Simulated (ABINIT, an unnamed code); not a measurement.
# TaC (Fm-3m): from the cell to the phonon bands, part 3 of 4

Aim: the phonon dispersion of TaC (Fm-3m), checked by a second program.

ABINIT 10.8.3; DFT PBE, scalar-relativistic, plane waves, PseudoDojo norm-conserving pseudopotentials.

So far. Step 4 (Self-consistent run for the response): The cell stands at -0.28 GPa: the relaxation ran with a smoothed and higher cutoff, and the difference is a stress of the finite basis. Step 5 (Linear response at Γ): The acoustic modes at Γ come out as far as 3.0 cm⁻¹ from zero, where they should vanish, a small numerical error. The relaxed cell has a = 4.475 Å (conventional setting).

The database entry behind the starting cell differs from later determinations by our own check (0.1 to 0.3 % short, probably kX units), so it need not match the best structure at ambient conditions.

## (7) Interpolated phonon bands

anaddb transforms the dynamical matrices to force constants and back along the path; points of the mesh come back as solved, but for the sum rule and, in polar crystals, the LO-TO term at Γ; the rest is interpolation.

anaddb.abi reads:

```
ddb_filepath "all_DDB"
output_file "anaddb.abo"
outdata_prefix "anaddb"
ifcflag 1
ngqpt 2 2 2
nqshft 1
q1shft 0.0 0.0 0.0
asr 1
chneut 0
dipdip 0
dipquad 0
quadquad 0
enunit 0
eivec 0
nph1l 62
qph1l 
    0.0 0.0 0.0 1.0
    0.05 0.0 0.05 1.0
    0.1 0.0 0.1 1.0
    0.15 0.0 0.15 1.0
    0.2 0.0 0.2 1.0
    0.25 0.0 0.25 1.0
    0.3 0.0 0.3 1.0
    0.35 0.0 0.35 1.0
    0.4 0.0 0.4 1.0
    0.45 0.0 0.45 1.0
    0.5 0.0 0.5 1.0
    0.5125 0.025 0.5125 1.0
    0.525 0.05 0.525 1.0
    0.5375 0.075 0.5375 1.0
    0.55 0.1 0.55 1.0
    0.5625 0.125 0.5625 1.0
    0.575 0.15 0.575 1.0
    0.5875 0.175 0.5875 1.0
    0.6 0.2 0.6 1.0
    0.6125 0.225 0.6125 1.0
    0.625 0.25 0.625 1.0
    0.375 0.375 0.75 1.0
    0.3375 0.3375 0.675 1.0
    0.3 0.3 0.6 1.0
    0.2625 0.2625 0.525 1.0
    0.225 0.225 0.45 1.0
    0.1875 0.1875 0.375 1.0
    0.15 0.15 0.3 1.0
    0.1125 0.1125 0.225 1.0
    0.075 0.075 0.15 1.0
    0.0375 0.0375 0.075 1.0
    0.0 0.0 0.0 1.0
    0.05 0.05 0.05 1.0
    0.1 0.1 0.1 1.0
    0.15 0.15 0.15 1.0
    0.2 0.2 0.2 1.0
    0.25 0.25 0.25 1.0
    0.3 0.3 0.3 1.0
    0.35 0.35 0.35 1.0
    0.4 0.4 0.4 1.0
    0.45 0.45 0.45 1.0
    0.5 0.5 0.5 1.0
    0.5 0.475 0.525 1.0
    0.5 0.45 0.55 1.0
    0.5 0.425 0.575 1.0
    0.5 0.4 0.6 1.0
    0.5 0.375 0.625 1.0
    0.5 0.35 0.65 1.0
    0.5 0.325 0.675 1.0
    0.5 0.3 0.7 1.0
    0.5 0.275 0.725 1.0
    0.5 0.25 0.75 1.0
    0.5 0.225 0.725 1.0
    0.5 0.2 0.7 1.0
    0.5 0.175 0.675 1.0
    0.5 0.15 0.65 1.0
    0.5 0.125 0.625 1.0
    0.5 0.1 0.6 1.0
    0.5 0.075 0.575 1.0
    0.5 0.05 0.55 1.0
    0.5 0.025 0.525 1.0
    0.5 0.0 0.5 1.0
```

mrgddb.in reads:

```
all_DDB
merged
3
dfpt_gammao_DDB
dfpt_qo_DS1_DDB
dfpt_qo_DS2_DDB
```

Launch:

```
> mrgddb < mrgddb.in > mrgddb.log
> OMP_NUM_THREADS=1 anaddb anaddb.abi > anaddb.log
```

anaddb.abo, the main output file:

```text
[banners, grids, parts of the stress and lines that vanish by symmetry left out]
-outvars_anaddb: echo values of input variables ----------------------

 Flags :
[...]
Phonon wavevector (reduced coordinates) :  0.00000  0.00000  0.00000
 Phonon energies in Hartree :
[...]
Phonon frequencies in cm-1    :
-  0.000000E+00  0.000000E+00  0.000000E+00  5.415264E+02  5.415264E+02
-  5.415264E+02
[...]
Phonon wavevector (reduced coordinates) :  0.05000  0.00000  0.05000
 Phonon energies in Hartree :
[...]
Phonon frequencies in cm-1    :
-  1.696854E+01  1.696854E+01  3.472536E+01  5.443093E+02  5.443093E+02
-  5.445996E+02
[...]
Phonon wavevector (reduced coordinates) :  0.10000  0.00000  0.10000
 Phonon energies in Hartree :
[...]
Phonon frequencies in cm-1    :
-  3.373830E+01  3.373830E+01  6.656124E+01  5.518342E+02  5.518342E+02
-  5.532125E+02
[...]
Phonon wavevector (reduced coordinates) :  0.15000  0.00000  0.15000
 Phonon energies in Hartree :
[...]
Phonon frequencies in cm-1    :
-  5.067085E+01  5.067085E+01  9.375128E+01  5.619283E+02  5.619283E+02
-  5.656277E+02
[...]
Phonon wavevector (reduced coordinates) :  0.20000  0.00000  0.20000
 Phonon energies in Hartree :
[...]
Phonon frequencies in cm-1    :
-  6.840631E+01  6.840631E+01  1.160166E+02  5.718544E+02  5.718544E+02
-  5.793606E+02
  Phonon wavevector (reduced coordinates) :  0.25000  0.00000  0.25000
 Phonon energies in Hartree :
[...]
Phonon frequencies in cm-1    :
-  8.705496E+01  8.705496E+01  1.339994E+02  5.792624E+02  5.792624E+02
-  5.919295E+02
  Phonon wavevector (reduced coordinates) :  0.30000  0.00000  0.30000
 Phonon energies in Hartree :
[...]
Phonon frequencies in cm-1    :
-  1.057752E+02  1.057752E+02  1.484239E+02  5.829216E+02  5.829216E+02
-  6.016313E+02
  Phonon wavevector (reduced coordinates) :  0.35000  0.00000  0.35000
 Phonon energies in Hartree :
[...]
Phonon frequencies in cm-1    :
-  1.229989E+02  1.229989E+02  1.596361E+02  5.830026E+02  5.830026E+02
-  6.079224E+02
  Phonon wavevector (reduced coordinates) :  0.40000  0.00000  0.40000
 Phonon energies in Hartree :
[...]
Phonon frequencies in cm-1    :
-  1.369313E+02  1.369313E+02  1.676588E+02  5.808686E+02  5.808686E+02
-  6.112768E+02
  Phonon wavevector (reduced coordinates) :  0.45000  0.00000  0.45000
 Phonon energies in Hartree :
[...]
Phonon frequencies in cm-1    :
-  1.459976E+02  1.459976E+02  1.724515E+02  5.784554E+02  5.784554E+02
-  6.126811E+02
  Phonon wavevector (reduced coordinates) :  0.50000  0.00000  0.50000
 Phonon energies in Hartree :
[...]
Phonon frequencies in cm-1    :
-  1.491427E+02  1.491427E+02  1.740391E+02  5.774321E+02  5.774321E+02
-  6.130313E+02
  Phonon wavevector (reduced coordinates) :  0.51250  0.02500  0.51250
 Phonon energies in Hartree :
[...]
Phonon frequencies in cm-1    :
-  1.490230E+02  1.491507E+02  1.737838E+02  5.775955E+02  5.778294E+02
-  6.131643E+02
  Phonon wavevector (reduced coordinates) :  0.52500  0.05000  0.52500
 Phonon energies in Hartree :
[...]
Phonon frequencies in cm-1    :
-  1.486637E+02  1.491705E+02  1.730202E+02  5.780806E+02  5.790095E+02
-  6.135578E+02
  Phonon wavevector (reduced coordinates) :  0.53750  0.07500  0.53750
 Phonon energies in Hartree :
[...]
Phonon frequencies in cm-1    :
-  1.480645E+02  1.491896E+02  1.717551E+02  5.788719E+02  5.809371E+02
-  6.141952E+02
[...]
Phonon wavevector (reduced coordinates) :  0.50000  0.47500  0.52500
 Phonon energies in Hartree :
[...]
Phonon frequencies in cm-1    :
-  8.402749E+01  8.427719E+01  1.234188E+02  6.132918E+02  6.139305E+02
-  6.650266E+02
  Phonon wavevector (reduced coordinates) :  0.50000  0.45000  0.55000
 Phonon energies in Hartree :
[...]
Phonon frequencies in cm-1    :
-  8.942897E+01  9.031433E+01  1.257704E+02  6.115328E+02  6.140110E+02
-  6.618208E+02
  Phonon wavevector (reduced coordinates) :  0.50000  0.42500  0.57500
 Phonon energies in Hartree :
[...]
Phonon frequencies in cm-1    :
-  9.728670E+01  9.894775E+01  1.293110E+02  6.088423E+02  6.141377E+02
-  6.567474E+02
  Phonon wavevector (reduced coordinates) :  0.50000  0.40000  0.60000
 Phonon energies in Hartree :
[...]
Phonon frequencies in cm-1    :
-  1.064454E+02  1.087916E+02  1.335633E+02  6.055555E+02  6.142998E+02
-  6.501968E+02
  Phonon wavevector (reduced coordinates) :  0.50000  0.37500  0.62500
 Phonon energies in Hartree :
[...]
Phonon frequencies in cm-1    :
-  1.158895E+02  1.186729E+02  1.379966E+02  6.020878E+02  6.144826E+02
-  6.426880E+02
  Phonon wavevector (reduced coordinates) :  0.50000  0.35000  0.65000
 Phonon energies in Hartree :
[...]
Phonon frequencies in cm-1    :
-  1.248281E+02  1.277084E+02  1.420946E+02  5.988793E+02  6.146687E+02
-  6.348441E+02
[...]
Phonon wavevector (reduced coordinates) :  0.50000  0.02500  0.52500
 Phonon energies in Hartree :
[...]
Phonon frequencies in cm-1    :
-  1.489134E+02  1.491508E+02  1.735308E+02  5.778254E+02  5.781551E+02
-  6.132947E+02
  Phonon wavevector (reduced coordinates) :  0.50000  0.00000  0.50000
 Phonon energies in Hartree :
[...]
Phonon frequencies in cm-1    :
-  1.491427E+02  1.491427E+02  1.740391E+02  5.774321E+02  5.774321E+02
-  6.130313E+02
-
```

Numbers from this step:

| Property | Result |
| --- | --- |
| lowest frequency on the path | 0 cm⁻¹ |

Anaddb. Phonon branches along the path, in cm⁻¹:

```
    point  branch 1  branch 2  branch 3  branch 4  branch 5  branch 6
        Γ         0         0         0       542       542       542
        X       149       149       174       577       577       613
        U       137       148       150       590       608       622
jump to K       137       148       150       590       608       622
        Γ         0         0         0       542       542       542
        L        82        82       123       614       614       666
        W       146       146       148       594       615       615
        X       149       149       174       577       577       613
```

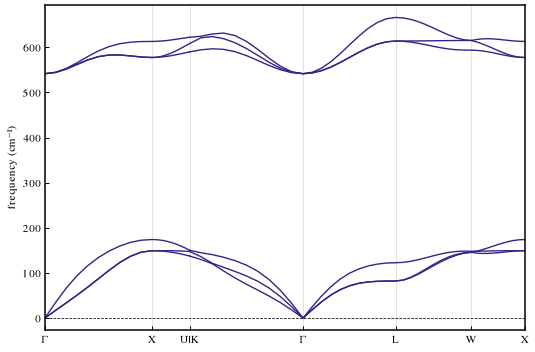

Phonon branches along the path.

All branches are real along the path.

## (8) Density of states

Sums over the zone need many more wavevectors than were solved, so the interpolation is sampled on a dense mesh.

anaddb.abi reads:

```
ddb_filepath "all_DDB"
output_file "anaddb.abo"
outdata_prefix "anaddb"
ifcflag 1
ngqpt 2 2 2
nqshft 1
q1shft 0.0 0.0 0.0
asr 1
chneut 0
dipdip 0
dipquad 0
quadquad 0
prtdos 2
ng2qpt 17 17 17
dosdeltae 4.5563e-06
ntemper 11
temperinc 100.0
tempermin 0.0
```

Launch:

```
> OMP_NUM_THREADS=1 anaddb anaddb.abi > anaddb.log
```

anaddb.abo, the main output file:

```text
-outvars_anaddb: echo values of input variables ----------------------

 Flags :
     ifcflag         1
 Miscellaneous information :
         asr         1
      chneut         0
 Interatomic Force Constants Inputs :
      dipdip         0
     dipquad         0
    quadquad         0
      ifcana         0
      ifcout         0
 Description of grid 1 :
        brav         1
       ngqpt         2         2         2
      nqshft         1
      q1shft
                     0.00000000E+00  0.00000000E+00  0.00000000E+00
 Phonon DOS information :
   dosdeltae  4.55630000E-06
    dossmear  4.55633525E-06
 Description of grid 2 (Fourier interp. or BZ sampling):
      ng2qpt        17        17        17
      ngrids         4
      q2shft         0.00000000E+00  0.00000000E+00  0.00000000E+00

================================================================================

 read the DDB information and perform some checks

  ==== Info on the Cryst% object ====
 Real(R)+Recip(G) space primitive vectors, cartesian coordinates (Bohr,Bohr^-1):
 R(1)=  0.0000000  4.2282406  4.2282406  G(1)= -0.1182525  0.1182525  0.1182525
 R(2)=  4.2282406  0.0000000  4.2282406  G(2)=  0.1182525 -0.1182525  0.1182525
 R(3)=  4.2282406  4.2282406  0.0000000  G(3)=  0.1182525  0.1182525 -0.1182525
 Unit cell volume ucvol=  1.5118512E+02 bohr^3
 Angles (23,13,12)=  6.00000000E+01  6.00000000E+01  6.00000000E+01 degrees
 Time-reversal symmetry is present
 Reduced atomic positions [iatom, xred, symbol]:
    1)    0.0000000  0.0000000  0.0000000  Ta
    2)    0.5000000  0.5000000  0.5000000   C

 DDB file with 3 blocks has been read.

================================================================================

 Calculation of the interatomic forces

       Homogeneous q point set in the B.Z.
 Grid q points  :        8
  1)   0.00000000E+00  0.00000000E+00  0.00000000E+00
  2)   5.00000000E-01  0.00000000E+00  0.00000000E+00
  3)   0.00000000E+00  5.00000000E-01  0.00000000E+00
  4)   5.00000000E-01  5.00000000E-01  0.00000000E+00
  5)   0.00000000E+00  0.00000000E+00  5.00000000E-01
  6)   5.00000000E-01  0.00000000E+00  5.00000000E-01
  7)   0.00000000E+00  5.00000000E-01  5.00000000E-01
  8)   5.00000000E-01  5.00000000E-01  5.00000000E-01

 The interatomic forces have been obtained

================================================================================

 Calculation of phonon density of states

 Average speed of sound partial sums:     0.1282287460E-02 (at units)
-                                   =           2.8052 [km/s]

 Debye frequency from partial sums:     0.9382085115E-03 (Ha)
-                                 =     0.6173115457E+01 (THz)
-Debye temperature from partial sums:     0.2962628160E+03 (K)

 Average speed of sound:     0.1597931976E-02 (at units)
-                      =           3.4958 [km/s]

 Debye frequency from DOS:     0.1169155457E-02 (Ha)
-                        =     0.7692673359E+01 (THz)
-Debye temperature from DOS:     0.3691900933E+03 (K)

-
```

Read from the output:

* share of modes beyond 3i cm⁻¹ on the dense interpolated mesh: 0

The phonon density of states has structure finer than the step of the table below, so its rows give means over 50 cm⁻¹, whole bins alone (the curve runs from -30 to 694 cm⁻¹). Peaks (cm⁻¹: height): 142.0: 0.0554, 594.0: 0.0717, 614.0: 0.0696.

Tetrahedra. Table of phonon density of states by wavenumber; means over each step:

```
wavenumber (cm⁻¹)  phonon density of states (1/cm⁻¹/cell)
                0                                  6.6e-5
               50                                 0.00418
              100                                  0.0271
              150                                  0.0286
              200                                  1.6e-5
              250                                       0
              300                                       0
              350                                       0
              400                                       0
              450                                       0
              500                                       0
              550                                 0.00370
              600                                  0.0464
              650                                 0.00999
```

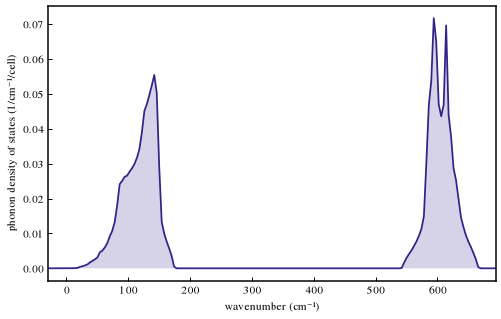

Phonon density of states against wavenumber.

(Part 3 of 4 ends here.)

[Host names and launcher messages were left out of these logs when they were recorded.]

[Logs are printed without paths, hosts, clocks, repeated set-up lines and the standing remarks that a program may print on its own settings, such as how far it seeks lower states.]

[Hosts, paths, dates, database ids (printed as entryN), source tags and the programs' standing remarks are cut or masked in the printed files.]
